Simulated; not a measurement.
# Preparing Li3VO4 (Pmn2_1) as a host crystal, part 2 of 3

Before any defect goes in: Li3VO4 (Pmn2_1) at rest, and how it screens a charge.

Plane-wave PAW DFPT, PBEsol; dielectric tensors, Born charges and zone-centre modes of the host (the session's first sound run).

So far. Step 2 (Dielectric tensors of the host): The principal values of the electronic dielectric tensor are 3.13, 3.25 and 3.33. The principal values of the static dielectric tensor are 6.29, 6.65 and 7.70.

## (4) Self-consistent run

This step: plane-wave PAW DFT, PBEsol; single point of the defect-free supercell, a test of its k-points.

System of this step: Li3VO4 (Pmn2_1). The cell holds 64 atoms: 24 Li, 8 V and 32 O. Cell: a = 9.648 Å, b = 9.648 Å, c = 9.648 Å, α = 98.7°, β = 111.7°, γ = 118.7°.

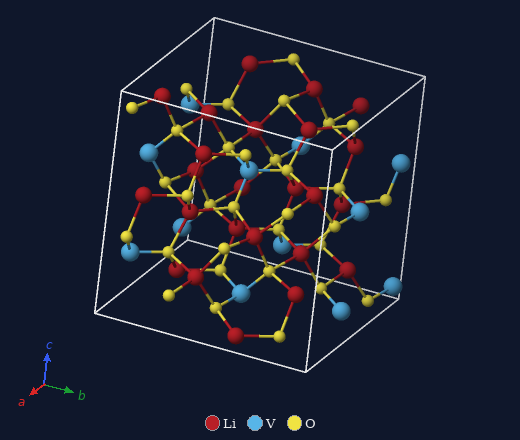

The cell of this step (lithium red, vanadium blue, oxygen yellow). Some periodic images of atoms are drawn too.

Input file pristine.sampling/input.yaml:

```yaml
crystal:
  lattice:
    - [-6.2860121637, 5.4179606667, 4.9216573602]
    - [6.2860121637, -5.4179606667, 4.9216573602]
    - [6.2860121637, 5.4179606667, -4.9216573602]
  atoms:
    - { symbol: Li, position: [0.3391445132, 0.128833533, 0.457799152] }
    - { symbol: Li, position: [0.3391445132, 0.628833533, 0.957799152] }
    - { symbol: Li, position: [0.8391445132, 0.128833533, 0.957799152] }
    - { symbol: Li, position: [0.8391445132, 0.628833533, 0.457799152] }
    - { symbol: Li, position: [0.421034381, 0.3813453611, 0.292200848] }
    - { symbol: Li, position: [0.421034381, 0.8813453611, 0.792200848] }
    - { symbol: Li, position: [0.921034381, 0.3813453611, 0.792200848] }
    - { symbol: Li, position: [0.921034381, 0.8813453611, 0.292200848] }
    - { symbol: Li, position: [0.421034381, 0.128833533, 0.0396890198] }
    - { symbol: Li, position: [0.421034381, 0.628833533, 0.5396890198] }
    - { symbol: Li, position: [0.921034381, 0.128833533, 0.5396890198] }
    - { symbol: Li, position: [0.921034381, 0.628833533, 0.0396890198] }
    - { symbol: Li, position: [0.3391445132, 0.3813453611, 0.7103109802] }
    - { symbol: Li, position: [0.3391445132, 0.8813453611, 0.2103109802] }
    - { symbol: Li, position: [0.8391445132, 0.3813453611, 0.2103109802] }
    - { symbol: Li, position: [0.8391445132, 0.8813453611, 0.7103109802] }
    - { symbol: Li, position: [0.0886183467, 0.2553376531, 0.3332806935] }
    - { symbol: Li, position: [0.0886183467, 0.7553376531, 0.8332806935] }
    - { symbol: Li, position: [0.5886183467, 0.2553376531, 0.8332806935] }
    - { symbol: Li, position: [0.5886183467, 0.7553376531, 0.3332806935] }
    - { symbol: Li, position: [0.1720569596, 0.2553376531, 0.9167193065] }
    - { symbol: Li, position: [0.1720569596, 0.7553376531, 0.4167193065] }
    - { symbol: Li, position: [0.6720569596, 0.2553376531, 0.4167193065] }
    - { symbol: Li, position: [0.6720569596, 0.7553376531, 0.9167193065] }
    - { symbol: V, position: [0.0854685392, 0.0005265814, 0.0849419578] }
    - { symbol: V, position: [0.0854685392, 0.5005265814, 0.5849419578] }
    - { symbol: V, position: [0.5854685392, 0.0005265814, 0.5849419578] }
    - { symbol: V, position: [0.5854685392, 0.5005265814, 0.0849419578] }
    - { symbol: V, position: [0.1655846236, 0.0005265814, 0.6650580422] }
    - { symbol: V, position: [0.1655846236, 0.5005265814, 0.1650580422] }
    - { symbol: V, position: [0.6655846236, 0.0005265814, 0.1650580422] }
    - { symbol: V, position: [0.6655846236, 0.5005265814, 0.6650580422] }
    - { symbol: O, position: [0.2151925677, 0.167659199, 0.2723466253] }
    - { symbol: O, position: [0.2151925677, 0.667659199, 0.7723466253] }
    - { symbol: O, position: [0.7151925677, 0.167659199, 0.7723466253] }
    - { symbol: O, position: [0.7151925677, 0.667659199, 0.2723466253] }
    - { symbol: O, position: [0.4131487247, 0.3268281098, 0.0863206149] }
    - { symbol: O, position: [0.4131487247, 0.8268281098, 0.5863206149] }
    - { symbol: O, position: [0.9131487247, 0.3268281098, 0.5863206149] }
    - { symbol: O, position: [0.9131487247, 0.8268281098, 0.0863206149] }
    - { symbol: O, position: [0.2151925677, 0.4428459423, 0.5475333687] }
    - { symbol: O, position: [0.2151925677, 0.9428459423, 0.0475333687] }
    - { symbol: O, position: [0.7151925677, 0.4428459423, 0.0475333687] }
    - { symbol: O, position: [0.7151925677, 0.9428459423, 0.5475333687] }
    - { symbol: O, position: [0.1453125737, 0.4428459423, 0.9776533747] }
    - { symbol: O, position: [0.1453125737, 0.9428459423, 0.4776533747] }
    - { symbol: O, position: [0.6453125737, 0.4428459423, 0.4776533747] }
    - { symbol: O, position: [0.6453125737, 0.9428459423, 0.9776533747] }
    - { symbol: O, position: [0.1453125737, 0.167659199, 0.7024666313] }
    - { symbol: O, position: [0.1453125737, 0.667659199, 0.2024666313] }
    - { symbol: O, position: [0.6453125737, 0.167659199, 0.2024666313] }
    - { symbol: O, position: [0.6453125737, 0.667659199, 0.7024666313] }
    - { symbol: O, position: [0.3700256149, 0.0545216202, 0.8155039946] }
    - { symbol: O, position: [0.3700256149, 0.5545216202, 0.3155039946] }
    - { symbol: O, position: [0.8700256149, 0.0545216202, 0.3155039946] }
    - { symbol: O, position: [0.8700256149, 0.5545216202, 0.8155039946] }
    - { symbol: O, position: [0.4890176256, 0.0545216202, 0.4344960054] }
    - { symbol: O, position: [0.4890176256, 0.5545216202, 0.9344960054] }
    - { symbol: O, position: [0.9890176256, 0.0545216202, 0.9344960054] }
    - { symbol: O, position: [0.9890176256, 0.5545216202, 0.4344960054] }
    - { symbol: O, position: [0.4905074949, 0.3268281098, 0.6636793851] }
    - { symbol: O, position: [0.4905074949, 0.8268281098, 0.1636793851] }
    - { symbol: O, position: [0.9905074949, 0.3268281098, 0.1636793851] }
    - { symbol: O, position: [0.9905074949, 0.8268281098, 0.6636793851] }
basis:
  ecutwfc: 420
  xc_grid: 2
hamiltonian:
  xc: pbesol
kpoints:
  mp_grid: { grid: [1, 1, 1] }
scf:
  occupations: { method: fermi_dirac, width: 0.01 }
  max_iter: 80
```

Launch:

```sh
dft run input.yaml --threads 4 --pin off --max-ram 7536MiB --backend cpu --events-out ev --progress --plain --runs-dir out
```

Numbers of over 12 decimals in the logs are rounded to 6 here.

What it wrote:

```text
[...]
Crystal: 64 atoms, lattice volume = 670.475 Å³
Basis set: ecut = 420 eV, 13091 PW (Γ), exchange–correlation on 144×144×144 points (8 copies of the dense FFT grid, shifted against one another)
Bands: 248, of which v1, the nominal top of the filled ones, is band 184 counted from 1 (183 counted from 0)
Symmetry: 16 space group operations
[...]
k-points: 1
[...]
SCF iter   1: F=—  HF=-45973.477215 eV  |F-HF|=—  |Δ(HF+E_count)|=         —  Δρ=1.25e-2  dr2=8.58e-1  ethr=1.77e-3  ⟨swp⟩=6.0  Hψ=823  notcnv=0  defer=30
[...]
SCF iter   8: F=-45973.266384 eV  HF=-45973.266383 eV  |F-HF|=4.14e-7  |Δ(HF+E_count)|=   7.34e-6  Δρ=8.36e-6  dr2=5.76e-7  ethr=1.82e-10  ⟨swp⟩=1.0  Hψ=508  notcnv=0
SCF 1 converged in 8 iterations: F = -45973.266384 eV  dr2 = 5.76e-7
[...]
SCF converged after 8 iterations
Free energy (F): -45973.266384 eV
[...]
Internal energy: -45973.266384 eV  (E = F + TS)
E sigma→0 (E₀):  -45973.266384 eV
Fermi energy:    5.098056 eV
[...]
```

The job ended after 2.2 s (4 threads of Intel Xeon 6975P-C (Granite Rapids), shared host; peak memory 0.94 GiB).

This step gave:

```yaml
energy_over_dense_mesh: 7.62e-4 eV/atom
```

## (5) Defect free supercell relaxed from its symmetric sites

This cell, the one that will hold the defects, is built from the relaxed host. Its coarser k-points can move the atoms a little, so it is relaxed from the symmetric sites, as the reference for the test of stability.

This step: plane-wave PAW DFT, PBEsol; relaxation of the defect-free supercell from its symmetric sites.

pristine.symmetric/input.yaml, as its differences from pristine.sampling/input.yaml of step 4:

```diff
@@ -80 +80,12 @@
   max_iter: 80
+output:
+  forces: true
+relax:
+  f_tol: 0.01
+  max_steps: 60
+  escape_saddle: false
+checkpoint:
+  write: "../pristine.symmetric.run"
+  compress: false
+  write_wavefunctions: false
+  write_every: 100000
```

What it wrote:

```text
[...]
Crystal: 64 atoms, lattice volume = 670.475 Å³
Basis set: ecut = 420 eV, 13091 PW (Γ), exchange–correlation on 144×144×144 points (8 copies of the dense FFT grid, shifted against one another)
Bands: 248, of which v1, the nominal top of the filled ones, is band 184 counted from 1 (183 counted from 0)
Symmetry: 16 space group operations
[...]
k-points: 1
[...]
SCF iter   1: F=—  HF=-45973.477215 eV  |F-HF|=—  |Δ(HF+E_count)|=         —  Δρ=1.25e-2  dr2=8.58e-1  ethr=1.77e-3  ⟨swp⟩=6.0  Hψ=823  notcnv=0  defer=30
[...]
SCF iter   8: F=-45973.266384 eV  HF=-45973.266383 eV  |F-HF|=4.05e-7  |Δ(HF+E_count)|=   7.20e-6  Δρ=8.46e-6  dr2=5.91e-7  ethr=6.79e-10  ⟨swp⟩=3.0  Hψ=620  notcnv=0
SCF 1 converged in 8 iterations: F = -45973.266384 eV  dr2 = 5.91e-7
[...]
relax step   1: F+E_penalty+E_count = -45973.26638369 eV  Δ(F+E_penalty+E_count) = +0.000e0 eV  max|allowed force component| = 2.659e-2 eV/Å  Δτ_max = 0.0000 Å  (8 SCF iters, dr2 threshold 2.50e-6 eV, accepted)
[... the SCF cycles and remarks between the steps are left out from here to the last step ...]
relax step   2: F+E_penalty+E_count = -45973.26651609 eV  Δ(F+E_penalty+E_count) = -1.324e-4 eV  max|allowed force component| = 1.348e-2 eV/Å  Δτ_max = 0.0005 Å  (5 SCF iters, accepted)
SCF iter   1: F=—  HF=-45973.266984 eV  |F-HF|=—  |Δ(HF+E_count)|=         —  Δρ=6.43e-5  dr2=2.60e-5  ethr=7.24e-8  ⟨swp⟩=2.0  Hψ=421  notcnv=0  defer=48
[...]
SCF iter   5: F=-45973.266574 eV  HF=-45973.266574 eV  |F-HF|=1.01e-8  |Δ(HF+E_count)|=   1.63e-7  Δρ=3.92e-6  dr2=8.43e-8  ethr=2.72e-11  ⟨swp⟩=2.0  Hψ=732  notcnv=0
SCF 3 converged in 5 iterations: F = -45973.266574 eV  dr2 = 8.43e-8
relax step   3: F+E_penalty+E_count = -45973.26657387 eV  Δ(F+E_penalty+E_count) = -5.778e-5 eV  max|allowed force component| = 1.411e-3 eV/Å  Δτ_max = 0.0004 Å  (5 SCF iters, accepted)
SCF converged after 5 iterations
Free energy (F): -45973.266574 eV
[...]
Internal energy: -45973.266574 eV  (E = F + TS)
E sigma→0 (E₀):  -45973.266574 eV
Fermi energy:    5.099445 eV
[...]
--- Forces (eV/Å), atoms counted from 1 ---
  atom   1  Li    -0.00040956     0.00025733    -0.00141094
  atom   2  Li    -0.00040956     0.00025733    -0.00141094
  atom   3  Li    -0.00040956     0.00025733    -0.00141094
  atom   4  Li    -0.00040956     0.00025733    -0.00141094
  atom   5  Li     0.00040956    -0.00025733    -0.00141094
  atom   6  Li     0.00040956    -0.00025733    -0.00141094
  atom   7  Li     0.00040956    -0.00025733    -0.00141094
  atom   8  Li     0.00040956    -0.00025733    -0.00141094
  atom   9  Li    -0.00040956    -0.00025733    -0.00141094
  atom  10  Li    -0.00040956    -0.00025733    -0.00141094
  atom  11  Li    -0.00040956    -0.00025733    -0.00141094
  atom  12  Li    -0.00040956    -0.00025733    -0.00141094
  atom  13  Li     0.00040956     0.00025733    -0.00141094
  atom  14  Li     0.00040956     0.00025733    -0.00141094
  atom  15  Li     0.00040956     0.00025733    -0.00141094
  atom  16  Li     0.00040956     0.00025733    -0.00141094
  atom  17  Li     0.00000000     0.00043681     0.00032202
  atom  18  Li    -0.00000000     0.00043681     0.00032202
  atom  19  Li    -0.00000000     0.00043681     0.00032202
  atom  20  Li    -0.00000000     0.00043681     0.00032202
  atom  21  Li     0.00000000    -0.00043681     0.00032202
  atom  22  Li    -0.00000000    -0.00043681     0.00032202
  atom  23  Li    -0.00000000    -0.00043681     0.00032202
  atom  24  Li    -0.00000000    -0.00043681     0.00032202
  atom  25  V      0.00000000    -0.00037014     0.00024710
  atom  26  V      0.00000000    -0.00037014     0.00024710
  atom  27  V      0.00000000    -0.00037014     0.00024710
  atom  28  V      0.00000000    -0.00037014     0.00024710
  atom  29  V      0.00000000     0.00037014     0.00024710
  atom  30  V      0.00000000     0.00037014     0.00024710
  atom  31  V      0.00000000     0.00037014     0.00024710
  atom  32  V      0.00000000     0.00037014     0.00024710
  atom  33  O      0.00056958    -0.00002009     0.00106138
  atom  34  O      0.00056958    -0.00002009     0.00106138
  atom  35  O      0.00056958    -0.00002009     0.00106138
  atom  36  O      0.00056958    -0.00002009     0.00106138
  atom  37  O     -0.00000000     0.00020232     0.00025612
  atom  38  O     -0.00000000     0.00020232     0.00025612
  atom  39  O     -0.00000000     0.00020232     0.00025612
  atom  40  O     -0.00000000     0.00020232     0.00025612
[...]
atom  53  O     -0.00000000     0.00084155    -0.00012873
  atom  54  O     -0.00000000     0.00084155    -0.00012873
  atom  55  O     -0.00000000     0.00084155    -0.00012873
  atom  56  O     -0.00000000     0.00084155    -0.00012873
  atom  57  O     -0.00000000    -0.00084155    -0.00012873
  atom  58  O     -0.00000000    -0.00084155    -0.00012873
  atom  59  O     -0.00000000    -0.00084155    -0.00012873
  atom  60  O     -0.00000000    -0.00084155    -0.00012873
  atom  61  O      0.00000000    -0.00020232     0.00025612
  atom  62  O     -0.00000000    -0.00020232     0.00025612
  atom  63  O     -0.00000000    -0.00020232     0.00025612
  atom  64  O     -0.00000000    -0.00020232     0.00025612
  max |Σ_I F_I| component: 2.09e-5 eV/Å
--- Relaxed structure (3 steps of the walk, 3 accepted, 0 SCFs on fresh bases) ---
  F+E_penalty+E_count = -45973.26657387 eV   max|allowed force component| = 1.411e-3 eV/Å
  atoms:
    - { symbol: Li, position: [0.339114, 0.128775, 0.457774] }
    - { symbol: Li, position: [0.339114, 0.628775, 0.957774] }
    - { symbol: Li, position: [0.839114, 0.128775, 0.957774] }
    - { symbol: Li, position: [0.839114, 0.628775, 0.457774] }
    - { symbol: Li, position: [0.421002, 0.381341, 0.292226] }
    - { symbol: Li, position: [0.421002, 0.881341, 0.792226] }
    - { symbol: Li, position: [0.921002, 0.381341, 0.792226] }
    - { symbol: Li, position: [0.921002, 0.881341, 0.292226] }
    - { symbol: Li, position: [0.421002, 0.128775, 0.039661] }
    - { symbol: Li, position: [0.421002, 0.628775, 0.539661] }
    - { symbol: Li, position: [0.921002, 0.128775, 0.539661] }
    - { symbol: Li, position: [0.921002, 0.628775, 0.039661] }
    - { symbol: Li, position: [0.339114, 0.381341, 0.710339] }
    - { symbol: Li, position: [0.339114, 0.881341, 0.210339] }
    - { symbol: Li, position: [0.839114, 0.381341, 0.210339] }
    - { symbol: Li, position: [0.839114, 0.881341, 0.710339] }
    - { symbol: Li, position: [0.088604, 0.255367, 0.333237] }
    - { symbol: Li, position: [0.088604, 0.755367, 0.833237] }
    - { symbol: Li, position: [0.588604, 0.255367, 0.833237] }
    - { symbol: Li, position: [0.588604, 0.755367, 0.333237] }
    - { symbol: Li, position: [0.172130, 0.255367, 0.916763] }
    - { symbol: Li, position: [0.172130, 0.755367, 0.416763] }
    - { symbol: Li, position: [0.672130, 0.255367, 0.416763] }
    - { symbol: Li, position: [0.672130, 0.755367, 0.916763] }
    - { symbol: V, position: [0.085473, 0.000478, 0.084994] }
    - { symbol: V, position: [0.085473, 0.500478, 0.584994] }
    - { symbol: V, position: [0.585473, 0.000478, 0.584994] }
    - { symbol: V, position: [0.585473, 0.500478, 0.084994] }
    - { symbol: V, position: [0.165484, 0.000478, 0.665006] }
    - { symbol: V, position: [0.165484, 0.500478, 0.165006] }
    - { symbol: V, position: [0.665484, 0.000478, 0.165006] }
    - { symbol: V, position: [0.665484, 0.500478, 0.665006] }
    - { symbol: O, position: [0.215188, 0.167714, 0.272308] }
    - { symbol: O, position: [0.215188, 0.667714, 0.772308] }
    - { symbol: O, position: [0.715188, 0.167714, 0.772308] }
    - { symbol: O, position: [0.715188, 0.667714, 0.272308] }
    - { symbol: O, position: [0.413215, 0.326867, 0.086347] }
    - { symbol: O, position: [0.413215, 0.826867, 0.586347] }
    - { symbol: O, position: [0.913215, 0.326867, 0.586347] }
    - { symbol: O, position: [0.913215, 0.826867, 0.086347] }
    - { symbol: O, position: [0.215188, 0.442880, 0.547474] }
    - { symbol: O, position: [0.215188, 0.942880, 0.047474] }
    - { symbol: O, position: [0.715188, 0.442880, 0.047474] }
    - { symbol: O, position: [0.715188, 0.942880, 0.547474] }
    - { symbol: O, position: [0.145406, 0.442880, 0.977692] }
    - { symbol: O, position: [0.145406, 0.942880, 0.477692] }
    - { symbol: O, position: [0.645406, 0.442880, 0.477692] }
    - { symbol: O, position: [0.645406, 0.942880, 0.977692] }
    - { symbol: O, position: [0.145406, 0.167714, 0.702526] }
    - { symbol: O, position: [0.145406, 0.667714, 0.202526] }
    - { symbol: O, position: [0.645406, 0.167714, 0.202526] }
    - { symbol: O, position: [0.645406, 0.667714, 0.702526] }
    - { symbol: O, position: [0.369928, 0.054476, 0.815452] }
    - { symbol: O, position: [0.369928, 0.554476, 0.315452] }
    - { symbol: O, position: [0.869928, 0.054476, 0.315452] }
    - { symbol: O, position: [0.869928, 0.554476, 0.815452] }
    - { symbol: O, position: [0.489023, 0.054476, 0.434548] }
    - { symbol: O, position: [0.489023, 0.554476, 0.934548] }
    - { symbol: O, position: [0.989023, 0.054476, 0.934548] }
    - { symbol: O, position: [0.989023, 0.554476, 0.434548] }
    - { symbol: O, position: [0.490520, 0.326867, 0.663653] }
    - { symbol: O, position: [0.490520, 0.826867, 0.163653] }
    - { symbol: O, position: [0.990520, 0.326867, 0.163653] }
    - { symbol: O, position: [0.990520, 0.826867, 0.663653] }
```

Wall time 5.8 s (4 threads); peak memory 0.95 GiB; 18 s of CPU time.

No atom moved by 0.005 Å in the relaxation.

(Continued in part 3 of 3.)

[Logs are printed without paths, hosts, clocks, repeated set-up lines and the standing remarks that a program may print on its own settings, such as how far it seeks lower states.]

[Hosts, paths, dates, database ids (printed as entryN), source tags and the programs' standing remarks are cut or masked in the printed files.]

[Runs of the host that timed out are not shown.]

[For some hosts the program warned that the k-mesh of the response run may be too coarse for force constants and the static dielectric constant; such warnings are not always shown.]
